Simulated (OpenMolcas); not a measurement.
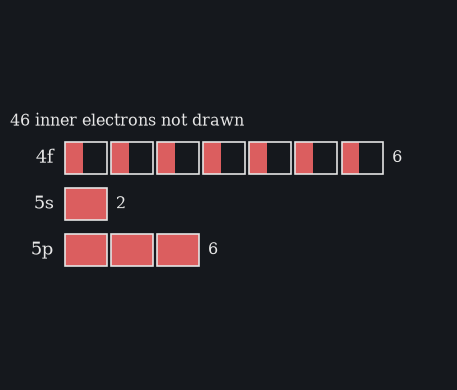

The outer shells of the leading configuration of the lowest level: a box for each of the 2l + 1 orbitals, shaded by the share of the shell that is filled, with the electron count at the right.

# Eu³⁺: multiconfigurational calculation (part 1 of 2)

System: Eu³⁺, among 12 point charges of −1 e at 2.55 Å, cuboctahedron (Oh), whose field is part of the energies.
Method: state-averaged CASSCF, active space 6 electrons in the shell 4f, basis ANO-RCC-VDZP, DKH2 scalar Hamiltonian, spin-orbit coupling by RASSI with atomic mean-field integrals (OpenMolcas).

**Input**
```
&GATEWAY
Coord
1

Eu 0.0 0.0 0.0
Basis=ANO-RCC-VDZP
Group=XYZ
NoMove
AngMom=0.0 0.0 0.0
AMFI
XField
6 Angstrom 0
1.803122 1.803122 0.000000 -1.000000
1.803122 -1.803122 0.000000 -1.000000
0.000000 1.803122 1.803122 -1.000000
0.000000 1.803122 -1.803122 -1.000000
1.803122 0.000000 1.803122 -1.000000
1.803122 0.000000 -1.803122 -1.000000
&SEWARD
&RASSCF
FileOrb=start.orb
Symmetry=1
Spin=7
nActEl=6 0 0
Inactive=15 12
Ras2=0 7
CIRoot=7 7 1
SDav=7
CIMx=300
Iter=120 100
PrWF=0.3
OrbListing=Nothing
MaxOrb=0
>>> COPY $Project.JobIph JOB001
&RASSCF
FileOrb=start.orb
Symmetry=1
Spin=5
nActEl=6 0 0
Inactive=15 12
Ras2=0 7
CIRoot=140 140 1
SDav=140
CIMx=300
Iter=120 100
PrWF=0.3
OrbListing=Nothing
MaxOrb=0
CIOnly
>>> COPY $Project.JobIph JOB002
&RASSCF
FileOrb=start.orb
Symmetry=1
Spin=3
nActEl=6 0 0
Inactive=15 12
Ras2=0 7
CIRoot=162 162 1
SDav=588
CIMx=300
Iter=120 100
PrWF=0.3
OrbListing=Nothing
MaxOrb=0
CIOnly
>>> COPY $Project.JobIph JOB003
&RASSI
NrOfJobIphs=3 7 77 3
1 2 3 4 5 6 7
1 2 3 4 5 6 7 8 9 10 11 12 13 14 15 16 17 18 19 20 21 22 23 24 25 26 27
28 29 30 31 32 33 34 35 36 37 38 39 40 41 42 43 44 45 46 47 48 49 50 51
52 53 54 55 56 57 58 59 60 61 62 63 64 65 66 67 68 69 70 71 72 73 74 75
76 77
1 2 3
IphNames
JOB001
JOB002
JOB003
EJob
SpinOrbit
DIPRint=1.0
SOCoupling=1000.0
Subsets=2
Property=9
'ANGMOM' 1 'ANGMOM' 2 'ANGMOM' 3 'MLTPL  1' 1 'MLTPL  1' 2 'MLTPL  1' 3
'AMFI' 1 'AMFI' 2 'AMFI' 3
SOProperty=3
'ANGMOM' 1 'ANGMOM' 2 'ANGMOM' 3
```

The file start.orb holds starting orbitals from an earlier step. A driver script formed the levels outside the program, from RASSI's spin-orbit matrix and the active-space energies, averaged over the components of each term or state.

Hardware: 1 thread of Arm Neoverse V2, 112 GiB of memory available, shared host.

Run as:
```bash
OMP_NUM_THREADS=1 MOLCAS_MEM=2252 MOLCAS_PROJECT=a pymolcas a.inp > a.log  # once for each step of the input, in one work folder
```

**Log (extracts)**
```
--- SEWARD ---
Basis set label: EU.ANO-RCC...7S6P4D2F1G.

      Electronic valence basis set:
      ------------------
      Associated Effective Charge  63.000000 au
      Associated Actual Charge     63.000000 au
      Nuclear Model: Point charge

      Shell  nPrim  nBasis  Cartesian Spherical Contaminant
         s      25       7        X
         p      22       6        X
         d      15       4                 X
         f      11       2                 X
         g       4       1                 X
                  Relativistic Douglas-Kroll-Hess integrals:
                    - DKH order of Hamiltonian: 2
                    - DKH order of Properties : 0
                  Atomic mean-field integrals
--- RASSCF ---
Wave function specifications:
      -----------------------------

      Number of closed shell electrons          54
      Number of electrons in active shells       6
      Max number of holes in RAS1 space          0
      Max nr of electrons in RAS3 space          0
      Number of inactive orbitals               27
      Number of active orbitals                  7
      Number of secondary orbitals              34
      Spin quantum number                      3.0
      State symmetry                             1
Orbital specifications:
      -----------------------

      Symmetry species                           1   2
                                                ag  au
      Frozen orbitals                            0   0
      Inactive orbitals                         15  12
      Active orbitals                            0   7
      RAS1 orbitals                              0   0
      RAS2 orbitals                              0   7
      RAS3 orbitals                              0   0
      Secondary orbitals                        21  13
      Deleted orbitals                           0   0
      Number of basis functions                 36  32
      Number of CSFs                             7
      Number of root(s) required                 7
      Iter CI   SX   CI       RASSCF       Energy    max ROT     max BLB   max BLB  Level Ln srch  Step   QN
          iter iter root      energy       change     param      element    value   shift minimum  type update
 Nr of preliminary CI iterations:   1
      Total energies have been shifted. Add               -10000.00 au
        1   1    8    0  -840.83884819    0.00E+00  -9.44E-02   10  23 2 -2.99E-01*  0.00   0.00    SX    NO
        2   1    8    0  -840.94626820   -1.07E-01* -7.22E-02   12  25 1 -1.49E-01*  0.28   0.00    SX    NO
        3   1    8    0  -840.97750424   -3.12E-02* -5.05E-02    9  25 2  1.02E-01*  0.00   0.00    SX    NO
        4   1    8    0  -840.98478736   -7.28E-03* -4.02E-02   10  23 2  7.50E-02*  0.20   0.00    SX    NO
        5   1    8    0  -840.99170311   -6.92E-03* -1.54E-02    9  25 2  5.75E-02*  0.04   0.58    LS   YES
        6   1    7    0  -840.99952946   -7.83E-03* -1.30E-03    9  25 2  7.01E-03*  0.10   1.09    QN   YES
        7   1    6    0  -840.99958885   -5.94E-05*  5.64E-04   10  23 1  2.38E-04*  0.11   1.02    QN   YES
        8   1    6    0  -840.99958892   -6.33E-08* -5.39E-04   16  22 2  1.77E-04*  0.11   0.54    SX   YES
        9   1    5    0  -840.99958894   -2.18E-08* -2.61E-04   16  22 2 -1.67E-04*  0.11   0.52    LS   YES
       10   1    5    0  -840.99958910   -1.60E-07*  2.32E-06    9  25 2 -1.41E-05   0.11   1.00    QN   YES
       11   1    3    0  -840.99958910   -1.78E-10   6.41E-07   12  22 2  1.50E-06   0.11   1.15    QN   YES
      Convergence after 11 iterations
       12   1    3    0  -840.99958910   -2.00E-11   6.41E-07    8  24 2  2.35E-07   0.11   1.15    QN   YES
      Natural orbitals and occupation numbers for root  1
      sym 2:   1.000000   1.000000   1.000000   1.000000   1.000000   1.000000  -0.000000
      Natural orbitals and occupation numbers for root  2
      sym 2:   1.000000   1.000000   0.000000   1.000000   1.000000   1.000000   1.000000
      Natural orbitals and occupation numbers for root  3
      sym 2:   1.000000   1.000000   1.000000   1.000000   1.000000  -0.000000   1.000000
::    RASSCF root number  1 Total energy: -10840.99981039
::    RASSCF root number  2 Total energy: -10840.99981039
::    RASSCF root number  3 Total energy: -10840.99981039
::    RASSCF root number  4 Total energy: -10840.99979775
::    RASSCF root number  5 Total energy: -10840.99929826
::    RASSCF root number  6 Total energy: -10840.99929826
::    RASSCF root number  7 Total energy: -10840.99929826
--- RASSCF ---
Wave function specifications:
      -----------------------------

      Number of closed shell electrons          54
      Number of electrons in active shells       6
      Max number of holes in RAS1 space          0
      Max nr of electrons in RAS3 space          0
      Number of inactive orbitals               27
      Number of active orbitals                  7
      Number of secondary orbitals              34
      Spin quantum number                      2.0
      State symmetry                             1
Orbital specifications:
      -----------------------

      Symmetry species                           1   2
                                                ag  au
      Frozen orbitals                            0   0
      Inactive orbitals                         15  12
      Active orbitals                            0   7
      RAS1 orbitals                              0   0
      RAS2 orbitals                              0   7
      RAS3 orbitals                              0   0
      Secondary orbitals                        21  13
      Deleted orbitals                           0   0
      Number of basis functions                 36  32
      Number of CSFs                           140
      Number of root(s) required               140
      Iter CI   SX   CI       RASSCF       Energy    max ROT     max BLB   max BLB  Level Ln srch  Step   QN
          iter iter root      energy       change     param      element    value   shift minimum  type update
 Nr of preliminary CI iterations:   1
        1   1    0    0-10840.77614741    0.00E+00   0.00E+00   16  29 2 -1.73E-02*  0.00   0.00    SX    NO
      Natural orbitals and occupation numbers for root  1
      sym 2:   0.854141   0.822824   0.937589   0.938256   0.788073   0.782154   0.876961
      Natural orbitals and occupation numbers for root  2
      sym 2:   0.865011   0.822824   0.794709   0.943831   0.942603   0.787209   0.843813
      Natural orbitals and occupation numbers for root  3
      sym 2:   0.905221   0.926078   0.774360   0.817896   0.782870   0.912516   0.881060
::    RASSCF root number  1 Total energy: -10840.88897007
::    RASSCF root number  2 Total energy: -10840.88897007
::    RASSCF root number  3 Total energy: -10840.88888358
::    RASSCF root number  4 Total energy: -10840.88888358
::    RASSCF root number  5 Total energy: -10840.88888358
::    RASSCF root number  6 Total energy: -10840.87329207
::    RASSCF root number  7 Total energy: -10840.87324993
::    RASSCF root number  8 Total energy: -10840.87324993
::    RASSCF root number  9 Total energy: -10840.87324993
::    RASSCF root number 10 Total energy: -10840.87321939
::    RASSCF root number 11 Total energy: -10840.87321939
::    RASSCF root number 12 Total energy: -10840.87307511
::    RASSCF root number 13 Total energy: -10840.87307511
::    RASSCF root number 14 Total energy: -10840.87307511
::    RASSCF root number 15 Total energy: -10840.87280883
::    RASSCF root number 16 Total energy: -10840.87280883
::    RASSCF root number 17 Total energy: -10840.87280883
::    RASSCF root number 18 Total energy: -10840.87274919
::    RASSCF root number 19 Total energy: -10840.87274919
::    RASSCF root number 20 Total energy: -10840.87271304
::    RASSCF root number 21 Total energy: -10840.87271304
::    RASSCF root number 22 Total energy: -10840.87271304
::    RASSCF root number 23 Total energy: -10840.86732348
::    RASSCF root number 24 Total energy: -10840.86732348
::    RASSCF root number 25 Total energy: -10840.86732348
::    RASSCF root number 26 Total energy: -10840.86712510
::    RASSCF root number 27 Total energy: -10840.86710782
::    RASSCF root number 28 Total energy: -10840.86710782
::    RASSCF root number 29 Total energy: -10840.86710782
::    RASSCF root number 30 Total energy: -10840.86709233
--- RASSCF ---
Wave function specifications:
      -----------------------------

      Number of closed shell electrons          54
      Number of electrons in active shells       6
      Max number of holes in RAS1 space          0
      Max nr of electrons in RAS3 space          0
      Number of inactive orbitals               27
      Number of active orbitals                  7
      Number of secondary orbitals              34
      Spin quantum number                      1.0
      State symmetry                             1
Orbital specifications:
      -----------------------

      Symmetry species                           1   2
                                                ag  au
      Frozen orbitals                            0   0
      Inactive orbitals                         15  12
      Active orbitals                            0   7
      RAS1 orbitals                              0   0
      RAS2 orbitals                              0   7
      RAS3 orbitals                              0   0
      Secondary orbitals                        21  13
      Deleted orbitals                           0   0
      Number of basis functions                 36  32
      Number of CSFs                           588
      Number of root(s) required               162
      Iter CI   SX   CI       RASSCF       Energy    max ROT     max BLB   max BLB  Level Ln srch  Step   QN
          iter iter root      energy       change     param      element    value   shift minimum  type update
 Nr of preliminary CI iterations:   1
        1   1    0    0-10840.76857317    0.00E+00   0.00E+00   16  29 2 -1.86E-02*  0.00   0.00    SX    NO
      Natural orbitals and occupation numbers for root  1
      sym 2:   0.870592   0.875412   0.839257   0.863831   0.870877   0.842750   0.837280
      Natural orbitals and occupation numbers for root  2
      sym 2:   0.875506   0.870401   0.838964   0.870800   0.863945   0.837179   0.843205
      Natural orbitals and occupation numbers for root  3
      sym 2:   0.863689   0.875293   0.842402   0.870758   0.871028   0.839110   0.837719
::    RASSCF root number  1 Total energy: -10840.79545069
::    RASSCF root number  2 Total energy: -10840.79545069
::    RASSCF root number  3 Total energy: -10840.79545069
::    RASSCF root number  4 Total energy: -10840.79016087
::    RASSCF root number  5 Total energy: -10840.79016087
::    RASSCF root number  6 Total energy: -10840.79016087
::    RASSCF root number  7 Total energy: -10840.79015884
::    RASSCF root number  8 Total energy: -10840.79015884
::    RASSCF root number  9 Total energy: -10840.79015884
::    RASSCF root number 10 Total energy: -10840.79014935
::    RASSCF root number 11 Total energy: -10840.79014935
::    RASSCF root number 12 Total energy: -10840.78998823
::    RASSCF root number 13 Total energy: -10840.78998823
::    RASSCF root number 14 Total energy: -10840.78998823
::    RASSCF root number 15 Total energy: -10840.78990592
::    RASSCF root number 16 Total energy: -10840.78990592
::    RASSCF root number 17 Total energy: -10840.78990592
::    RASSCF root number 18 Total energy: -10840.78986784
::    RASSCF root number 19 Total energy: -10840.78986784
::    RASSCF root number 20 Total energy: -10840.78984731
::    RASSCF root number 21 Total energy: -10840.78984731
::    RASSCF root number 22 Total energy: -10840.78984731
::    RASSCF root number 23 Total energy: -10840.78983113
::    RASSCF root number 24 Total energy: -10840.78983113
::    RASSCF root number 25 Total energy: -10840.78983113
::    RASSCF root number 26 Total energy: -10840.78980926
::    RASSCF root number 27 Total energy: -10840.78581726
::    RASSCF root number 28 Total energy: -10840.78581726
::    RASSCF root number 29 Total energy: -10840.78581726
::    RASSCF root number 30 Total energy: -10840.78580805
```

(Continued in part 2.) Outcome of the run: converged.

Time and hardware: the OpenMolcas run behind this took 52 s (wall time) on one thread of Arm Neoverse V2. The machine was shared with other jobs, which can slow a run.
